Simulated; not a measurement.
## Run report: Si, single-point calculation

- system: Si (Fd-3m, 6 atoms in the cell)
- method: DFT PBE, scalar-relativistic, plane waves, PAW, no spin polarisation

The structure derives from an entry of the Crystallography Open Database. It belongs to a series of runs on one base structure; here: bulk in the cell of the (1 1 1) plane. Figures and captions count atoms from 1; the log counts them from 0 in places.

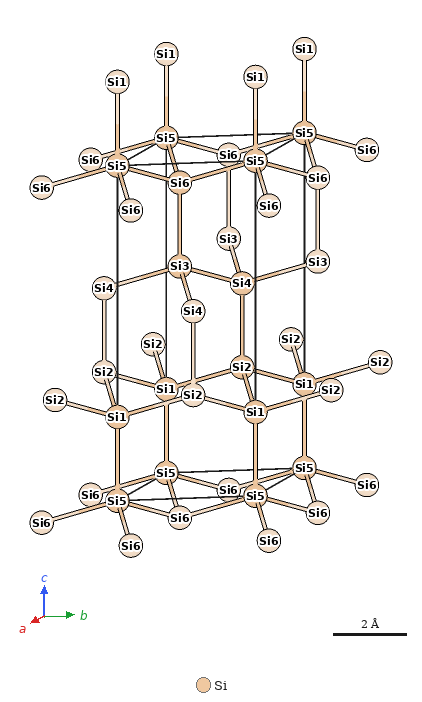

The structure as given in the input (ball-and-stick view of the cell of the calculation, seen slightly off an axis; neighbours outside the cell are drawn fainter; atoms are numbered from 1 in the order of the input).

Input
```yaml
crystal:
  lattice:
    - [3.8676454501, 0.0, 0.0]
    - [-1.933822725, 3.3494792126, 0.0]
    - [0.0, 0.0, 9.4737578587]
  atoms:
    - { symbol: Si, position: [0.0, 0.0, 0.25] }
    - { symbol: Si, position: [0.3333333333, 0.6666666667, 0.3333333333] }
    - { symbol: Si, position: [0.6666666667, 0.3333333333, 0.6666666667] }
    - { symbol: Si, position: [0.3333333333, 0.6666666667, 0.5833333333] }
    - { symbol: Si, position: [0.0, 0.0, 0.0] }
    - { symbol: Si, position: [0.6666666667, 0.3333333333, 0.9166666667] }
basis:
  ecutwfc: 420
kpoints:
  mp_grid: { grid: [12, 12, 4] }
hamiltonian:
  xc: pbe
scf:
  occupations: { method: gaussian, width: 0.05 }
output:
  forces: true
  stress: true
  eigenvalues: true
```

Launched with:
```bash
dft run input.yaml --threads 2 --pin off --max-ram 5120MiB --backend cpu --events-out ev --progress --plain --runs-dir out
```

Log
```
Engine: dft, aarch64-unknown-linux-gnu
Pseudopotentials: kind: paw
Pseudopotential: Si, paw, valence charge 4, recommended cutoff 420 eV (normal), Si.paw
Functional definition: PBE
  parameter kappa = 0.804
  parameter beta = 0.06672455060314922
  exchange = pbe_x(kappa = kappa, mu = beta*pi^2/3)
  correlation = pbe_c(beta = beta)
Crystal: 6 atoms, lattice volume = 122.729 Å³
Basis set: ecut = 420 eV, 2431 PW (Γ), exchange–correlation on 54×54×128 points (8 copies of the dense FFT grid, shifted against one another)
Bands: 18, of which v1, the nominal top of the filled ones, is band 12 counted from 1 (11 counted from 0)
Symmetry: 36 space group operations
Space group: Fd-3m (ITA 227), of the structure as read, at distance tolerance 5.0e-5 Å
k-points: 69 of 576
Non-local potential: Si, projectors of the file, l = 0: 2, l = 1: 2, l = 2: 2
PAW form: soft (Blöchl's): semilocal exchange-correlation on the pseudo side does not see the compensation charge
PAW one-centre angular grid: Si, 110 points (default); XC on 64 Gauss nodes
Initial density: superposition of atomic densities (neutral atoms: chi_scale 0, normalization atom), corrected by the library's trained network
Initial wavefunctions: pseudopotential atomic-orbital guess
Functional: x = pbe(κ = 0.804, μ = 0.2195149727645171), c = pbe(β = 0.06672455060314922)
SCF iter   1: F=—  HF=-3814.859727 eV  |F-HF|=—  |Δ(HF+E_count)|=         —  Δρ=1.28e-3  dr2=1.31e-3  ethr=1.77e-3  ⟨swp⟩=7.2  Hψ=8021  notcnv=0
preconditioner: auto → Resta (q_TF=auto, 2.079 Å⁻¹)  ε∞=5.4  [insulator: Δε(μ)=0.651 eV  Ē_g=7.833 eV  σ=0.050 eV  W_gap=1.00  n_scr=24 (ndim 8)  ℏωp=16.4 eV  f_vac=0.000  D(μ)=0.00/eV (n_scr^D=0)  ε∞_Penn≈5.4]
SCF iter   2: F=—  HF=-3814.860675 eV  |F-HF|=—  |Δ(HF+E_count)|=   9.48e-4  Δρ=6.89e-4  dr2=4.00e-4  ethr=5.45e-6  ⟨swp⟩=2.2  Hψ=2473  notcnv=0
SCF iter   3: F=—  HF=-3814.860832 eV  |F-HF|=—  |Δ(HF+E_count)|=   1.57e-4  Δρ=8.00e-5  dr2=1.02e-5  ethr=1.67e-6  ⟨swp⟩=2.0  Hψ=1962  notcnv=0
SCF iter   4: F=—  HF=-3814.860842 eV  |F-HF|=—  |Δ(HF+E_count)|=   9.82e-6  Δρ=2.12e-5  dr2=9.25e-7  ethr=4.25e-8  ⟨swp⟩=2.0  Hψ=1962  notcnv=0
iter 5 did not close the SCF: its close was put off for the readings that it lacked (scf_convergence_deferred on its scf_iter line)
SCF iter   5: F=-3814.860843 eV  HF=-3814.860843 eV  |F-HF|=2.59e-8  |Δ(HF+E_count)|=   8.70e-7  Δρ=4.64e-6  dr2=1.48e-8  ethr=3.85e-9  ⟨swp⟩=2.0  Hψ=1956  notcnv=0
SCF iter   6: F=-3814.860843 eV  HF=-3814.860843 eV  |F-HF|=1.34e-10  |Δ(HF+E_count)|=   3.02e-8  Δρ=1.55e-6  dr2=1.94e-9  ethr=6.15e-11  ⟨swp⟩=5.7  Hψ=5716  notcnv=0
SCF 1 converged in 6 iterations: F = -3814.860843 eV  dr2 = 1.94e-9
  greatest PAW one-centre occupation: 0.633 electrons in one spin orbital (limit 2), on the Si atom at site 5 (counted from 0), in its partial waves of l = 0
SCF converged after 6 iterations
Free energy (F): -3814.860843 eV
Harris-Foulkes:  -3814.860843 eV  (|F-HF|=1.34e-10)
Internal energy: -3814.860843 eV  (E = F + TS)
E sigma→0 (E₀):  -3814.860843 eV
Fermi energy:    6.330889 eV
--- Per-component energies (eV) ---
  E_band       = 24.088402
  E_kinetic    = 240.428973
  E_local      = -168.392469  (includes V_loc(G=0)·N_el)
  E_nonlocal   = 155.261940
  E_hartree    = 45.515418
  E_xc         = -330.376471
  E_vxc        = -279.472111  (∫ρ·V_xc dr)
  E_paw        = -3076.588355  (= ΣΔE_a)
  E_vpaw       = -14.768471  (= ΣTr[D̂ρ^β])
  E_aug_tail   = 0.000038  (compensation charges beyond the density's cutoff)
  E_ewald      = -680.709917
  E_smearing   = -0.000000  (= −TS)
  E_closure    = 0.000000  (closes the sum)
  Σ components = -3814.860843   (vs F -3814.860843, Δ=0.00e0)
--- Forces (eV/Å), atoms counted from 1 ---
  atom   1  Si     0.00000000    -0.00000000     0.00005079
  atom   2  Si    -0.00000000     0.00000000    -0.00005079
  atom   3  Si    -0.00000000     0.00000000    -0.00005079
  atom   4  Si     0.00000000    -0.00000000     0.00005079
  atom   5  Si    -0.00000000     0.00000000    -0.00005079
  atom   6  Si     0.00000000    -0.00000000     0.00005079
  max |Σ_I F_I| component: 1.23e-17 eV/Å
--- Stress (GPa, compression-positive) ---
        0.028259       0.000000      -0.000000
        0.000000       0.028259      -0.000000
       -0.000000      -0.000000       0.024652
  P = ⅓ Tr σ = 0.0271 GPa (0.271 kbar)
--- Band table (eV; the first three rows and the last of 69) ---
  k-point 0: bands = ["-5.8092", "-4.4598", "-4.4598", "0.7352", "0.7352", "5.0223", "5.0223", "5.0223", "5.0223", "6.0058", "6.0058", "6.0058", "7.6917", "7.6917", "8.5579", "8.5579", "8.5579", "9.1248"]
  k-point 1: bands = ["-5.7199", "-5.0247", "-3.8551", "-0.3711", "2.1180", "4.8755", "4.8755", "5.1468", "5.2599", "5.2599", "5.8653", "5.8653", "7.5232", "7.9584", "8.5638", "8.7646", "8.7646", "9.4039"]
  k-point 2: bands = ["-5.4547", "-5.4547", "-3.5321", "-0.8629", "3.6409", "3.6409", "4.8262", "4.8262", "5.5645", "5.5645", "5.5645", "5.5645", "7.4659", "8.2846", "8.2846", "9.1934", "9.1934", "9.1934"]
  k-point 68: bands = ["-2.6051", "-2.6051", "-2.6051", "-0.7757", "-0.7757", "-0.7757", "2.0814", "2.0814", "2.0814", "3.3086", "3.3086", "3.3086", "9.3696", "9.3696", "9.3696", "9.5194", "9.5194", "9.5194"]
```

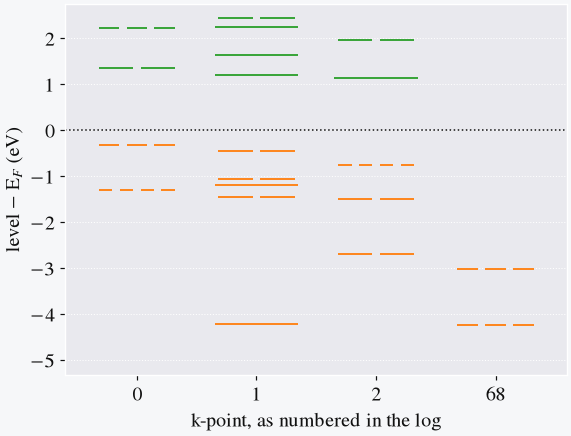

Kohn–Sham levels near the Fermi level (dotted) at the few k-points that the log prints; levels within 0.02 eV of each other stand side by side. Among these points the highest filled and lowest empty levels are 1.46 eV apart; the gap on the full mesh, 0.65 eV, has an edge at a point that isn't printed.

Summary

```tsv
quantity	value
outcome	converged
space group (tolerance 0.01 Å)	Fd-3m (227)
electrons treated	24
free energy	−3814.8608 eV
Fermi energy	6.331 eV
gap on the k-point mesh	0.65 eV
pressure	0.03 GPa
largest force (length of the vector)	under 0.001 eV/Å
hardware	2 threads of Arm Neoverse V2, 24 GiB of memory available, shared host
wall time	4.2 s (CPU time 8.3 s)
peak memory	0.42 GiB
```
